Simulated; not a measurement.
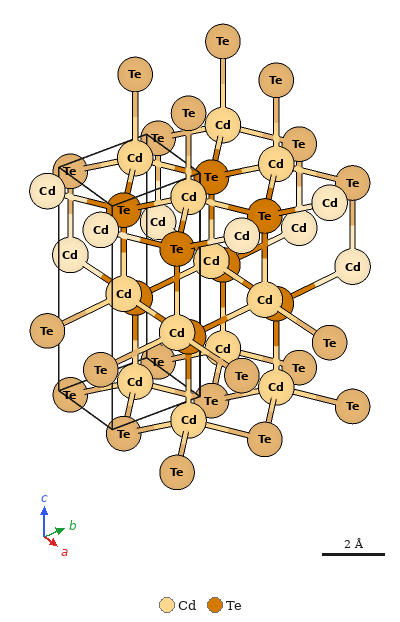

Fig. 1: The structure (ball-and-stick view of the cell of the calculation, repeated 2 × 2 × 1, seen slightly off an axis; neighbours outside the cell are drawn fainter). An atom can appear more than once, as a periodic image. Near neighbours in the periodic cell (some may lie outside the picture): Cd has 4 Te at 2.84 to 2.85 Å; Te has 4 Cd at 2.84 to 2.85 Å.

# Single-point calculation of CdTe

The run: single-point calculation of CdTe (4 atoms in the cell). Method and program: DFT PBE, scalar-relativistic, plane waves, PAW, PAW set soft_1, no spin polarisation.

The structure derives from a Materials Project entry.

Input file
```yaml
crystal:
  lattice:
    - [4.6332671542, 0.0, 0.0]
    - [-2.3166335771, 4.012527058, 0.0]
    - [0.0, 0.0, 7.60243218]
  atoms:
    - { symbol: Cd, position: [0.33333333, 0.66666667, 0.00036456] }
    - { symbol: Cd, position: [0.66666667, 0.33333333, 0.50036456] }
    - { symbol: Te, position: [0.33333333, 0.66666667, 0.37463544] }
    - { symbol: Te, position: [0.66666667, 0.33333333, 0.87463544] }
basis:
  ecutwfc: 420
kpoints:
  mp_grid: { grid: [6, 6, 4] }
hamiltonian:
  xc: pbe
  pseudopotentials: { kind: paw, paw: { folder: soft_1 } }
scf:
  occupations: { method: gaussian, width: 0.1 }
output:
  forces: true
  stress: true
  eigenvalues: true
```

Launch command:
```bash
dft run input.yaml --threads 2 --pin off --max-ram 4096MiB --backend cpu --events-out ev --progress --plain --runs-dir out
```

Log
```
Engine: dft, aarch64-unknown-linux-gnu
Pseudopotentials: kind: paw
Pseudopotential: Cd, paw, valence charge 20, recommended cutoff 420 eV (normal), [file]
Pseudopotential: Te, paw, valence charge 16, recommended cutoff 420 eV (normal), [file]
Functional definition: PBE
  parameter kappa = 0.804
  parameter beta = 0.06672455060314922
  exchange = pbe_x(kappa = kappa, mu = beta*pi^2/3)
  correlation = pbe_c(beta = beta)
Crystal: 4 atoms, lattice volume = 141.338 Å³
Basis set: ecut = 420 eV, 2779 PW (Γ), exchange–correlation on 64×64×108 points (8 copies of the dense FFT grid, shifted against one another)
Bands: 44, of which v1, the nominal top of the filled ones, is band 36 counted from 1 (35 counted from 0)
Symmetry: 12 space group operations
Space group: P63mc (ITA 186), of the structure as read, at distance tolerance 5.2e-5 Å
k-points: 21 of 144 (time reversal used)
Non-local potential: Cd, projectors of the file, l = 0: 3, l = 1: 2, l = 2: 2, l = 3: 1
Non-local potential: Te, projectors of the file, l = 0: 2, l = 1: 2, l = 2: 2, l = 3: 1
PAW form: soft (Blöchl's): semilocal exchange-correlation on the pseudo side does not see the compensation charge
PAW one-centre angular grid: Cd, 590 points (default); XC on 64 Gauss nodes
PAW one-centre angular grid: Te, 590 points (default); XC on 64 Gauss nodes
Initial density: superposition of atomic densities (chi_scale 0.1, normalization cell, long waves kept (reshape's long-wave potential 0.00 eV rms))
Initial wavefunctions: pseudopotential atomic-orbital guess
Functional: x = pbe(κ = 0.804, μ = 0.2195149727645171), c = pbe(β = 0.06672455060314922)
SCF iter   1: F=—  HF=-30471.033348 eV  |F-HF|=—  |Δ(HF+E_count)|=         —  Δρ=2.10e-2  dr2=4.28e-1  ethr=3.10e-3  ⟨swp⟩=9.1  Hψ=4056  notcnv=0
preconditioner: auto → Resta (q_TF=auto, 2.438 Å⁻¹)  ε∞=3.7  [insulator: Δε(μ)=0.597 eV  Ē_g=11.436 eV  σ=0.100 eV  W_gap=1.00  n_scr=34 (ndim 8)  ℏωp=18.7 eV  f_vac=0.166  D(μ)=0.00/eV (n_scr^D=0)  ε∞_Penn≈3.7]
SCF iter   2: F=—  HF=-30470.966432 eV  |F-HF|=—  |Δ(HF+E_count)|=   6.69e-2  Δρ=9.96e-3  dr2=1.05e-1  ethr=5.95e-4  ⟨swp⟩=2.0  Hψ=1540  notcnv=0  defer=56
SCF iter   3: F=—  HF=-30470.979527 eV  |F-HF|=—  |Δ(HF+E_count)|=   1.31e-2  Δρ=3.82e-3  dr2=1.78e-2  ethr=1.45e-4  ⟨swp⟩=2.0  Hψ=1456  notcnv=0  defer=35
automatic band count: iteration 3 solves 43 bands in place of 44: the levels show a gap, and the empty bands left out lie too high to hold charge; the band table lists the bands solved (type scf.n_extra_bands for more)
SCF iter   4: F=—  HF=-30470.981580 eV  |F-HF|=—  |Δ(HF+E_count)|=   2.05e-3  Δρ=6.14e-4  dr2=7.96e-4  ethr=2.47e-5  ⟨swp⟩=3.0  Hψ=1640  notcnv=0  defer=35
SCF iter   5: F=—  HF=-30470.982318 eV  |F-HF|=—  |Δ(HF+E_count)|=   7.37e-4  Δρ=2.74e-4  dr2=1.91e-4  ethr=1.11e-6  ⟨swp⟩=2.5  Hψ=1366  notcnv=0  defer=35
SCF iter   6: F=—  HF=-30470.982679 eV  |F-HF|=—  |Δ(HF+E_count)|=   3.62e-4  Δρ=6.28e-5  dr2=9.20e-6  ethr=2.65e-7  ⟨swp⟩=2.0  Hψ=1258  notcnv=0  defer=35
SCF iter   7: F=—  HF=-30470.982756 eV  |F-HF|=—  |Δ(HF+E_count)|=   7.67e-5  Δρ=1.80e-5  dr2=5.63e-7  ethr=1.28e-8  ⟨swp⟩=2.0  Hψ=1258  notcnv=0  defer=35
SCF iter   8: F=-30470.982759 eV  HF=-30470.982759 eV  |F-HF|=1.13e-7  |Δ(HF+E_count)|=   2.63e-6  Δρ=3.72e-6  dr2=2.88e-8  ethr=1.39e-10  ⟨swp⟩=12.6  Hψ=4395  notcnv=0
SCF 1 converged in 8 iterations: F = -30470.982759 eV  dr2 = 2.88e-8
  greatest PAW one-centre occupation: 1.000 electrons in one spin orbital (limit 2), on the Cd atom at site 1 (counted from 0), in its partial waves of l = 0
SCF converged after 8 iterations
Free energy (F): -30470.982759 eV
Harris-Foulkes:  -30470.982759 eV  (|F-HF|=1.13e-7)
Internal energy: -30470.982759 eV  (E = F + TS)
E sigma→0 (E₀):  -30470.982759 eV
Fermi energy:    7.300669 eV
--- Per-component energies (eV) ---
  E_band       = -1610.745951
  E_kinetic    = 1224.835451
  E_local      = -11804.480250  (includes V_loc(G=0)·N_el)
  E_nonlocal   = 372.923577
  E_hartree    = 5551.285845
  E_xc         = -556.961393
  E_vxc        = -594.654830  (∫ρ·V_xc dr)
  E_paw        = -17544.001310  (= ΣΔE_a)
  E_vpaw       = -1911.941259  (= ΣTr[D̂ρ^β])
  E_aug_tail   = 0.000852  (compensation charges beyond the density's cutoff)
  E_ewald      = -7714.585530
  E_smearing   = -0.000000  (= −TS)
  E_closure    = 0.000000  (closes the sum)
  Σ components = -30470.982759   (vs F -30470.982759, Δ=0.00e0)
--- Forces (eV/Å), atoms counted from 1 ---
  atom   1  Cd     0.00000000    -0.00000000     0.00085622
  atom   2  Cd    -0.00000000     0.00000000     0.00085622
  atom   3  Te     0.00000000    -0.00000000    -0.00085857
  atom   4  Te    -0.00000000     0.00000000    -0.00085857
  max |Σ_I F_I| component: 4.70e-6 eV/Å
--- Stress (GPa, compression-positive) ---
        0.993245       0.000000      -0.000000
       -0.000000       0.993245       0.000000
       -0.000000       0.000000       0.968691
  P = ⅓ Tr σ = 0.9851 GPa (9.851 kbar)
--- Band table (eV; the first three rows and the last of 21) ---
  k-point 0: bands = ["-95.1069", "-95.1069", "-56.1636", "-56.1636", "-56.1636", "-56.1636", "-56.1636", "-56.1635", "-28.9980", "-28.9979", "-28.9955", "-28.9955", "-28.9954", "-28.9954", "-28.9892", "-28.9892", "-28.9890", "-28.9890", "-4.0365", "-3.6723", "-1.2243", "-1.2185", "-1.2185", "-1.1760", "-1.1760", "-1.0078", "-1.0078", "-0.9788", "-0.9788", "-0.6702", "2.7169", "6.2091", "6.2091", "6.8801", "6.9502", "6.9502", "7.6415", "8.5747", "11.5217", "11.5217", "11.7304", "12.6625", "12.6625"]
  k-point 1: bands = ["-95.1069", "-95.1069", "-56.1636", "-56.1636", "-56.1636", "-56.1636", "-56.1636", "-56.1636", "-28.9980", "-28.9979", "-28.9955", "-28.9955", "-28.9954", "-28.9954", "-28.9892", "-28.9892", "-28.9890", "-28.9890", "-3.9816", "-3.7229", "-1.2134", "-1.2134", "-1.1843", "-1.1834", "-1.1834", "-1.0026", "-1.0026", "-0.9821", "-0.9821", "-0.8144", "3.1766", "5.6976", "6.3062", "6.3062", "6.8279", "6.8279", "8.6045", "8.6930", "11.5114", "11.6340", "11.6340", "12.4110", "12.4110"]
  k-point 2: bands = ["-95.1069", "-95.1069", "-56.1636", "-56.1636", "-56.1636", "-56.1636", "-56.1636", "-56.1636", "-28.9980", "-28.9980", "-28.9955", "-28.9955", "-28.9955", "-28.9955", "-28.9891", "-28.9891", "-28.9891", "-28.9891", "-3.8501", "-3.8501", "-1.1995", "-1.1995", "-1.1995", "-1.1995", "-1.0461", "-1.0461", "-0.9915", "-0.9915", "-0.9915", "-0.9915", "4.2915", "4.2915", "6.5546", "6.5546", "6.5546", "6.5546", "8.9306", "8.9306", "11.9620", "11.9620", "11.9620", "11.9620", "12.1527"]
  k-point 20: bands = ["-95.1069", "-95.1069", "-56.1636", "-56.1636", "-56.1636", "-56.1636", "-56.1636", "-56.1636", "-28.9977", "-28.9977", "-28.9955", "-28.9955", "-28.9954", "-28.9954", "-28.9890", "-28.9890", "-28.9889", "-28.9889", "-3.5838", "-3.5838", "-1.1310", "-1.1310", "-1.1272", "-1.1272", "-1.0077", "-1.0077", "-1.0046", "-1.0046", "-0.5318", "-0.5318", "2.8517", "2.8517", "4.6276", "4.6276", "5.8540", "5.8540", "9.8203", "9.8203", "12.0076", "12.0076", "12.5053", "12.5053", "14.2646"]
```

Key numbers

```csv
quantity,value
outcome,converged
space group (tolerance 0.01 Å),P6₃mc (186)
electrons treated,72
free energy,−30470.9828 eV
Fermi energy,7.301 eV
gap on the k-point mesh,0.69 eV
pressure,0.99 GPa
largest force (length of the vector),0.001 eV/Å
hardware,"2 threads of Arm Neoverse V1, 24 GiB of memory available, shared host"
wall time,6.1 s (CPU time 12 s)
peak memory,0.4 GiB
```
